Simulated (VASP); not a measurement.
# The band structure of Ni by spin

Nickel (Ni) in the cubic space group Fm3̄m; a = 3.476 Å. Computed with PBE in VASP (19 × 19 × 19 k-points). The cell of 1 atom carries a moment of 0.61 μB. Zero is the Fermi level, the same for both spins.

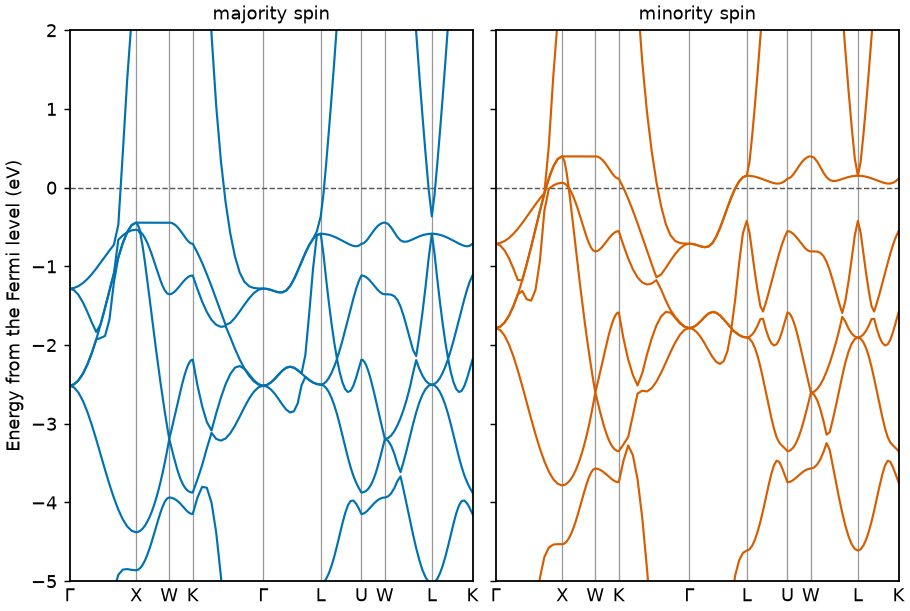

One majority band crosses the Fermi level. Four minority bands cross the Fermi level. The bands are those of this one magnetic state; whether another order of the moments lies lower isn't tested here.

The run (VASP, SCF and bands, PBE, spin-polarised, Ni, 1 atom, k-mesh 19×19×19, cutoff 400 eV) took 17 s on 2 MPI ranks of AMD EPYC 9R45 (Zen 5), shared host.
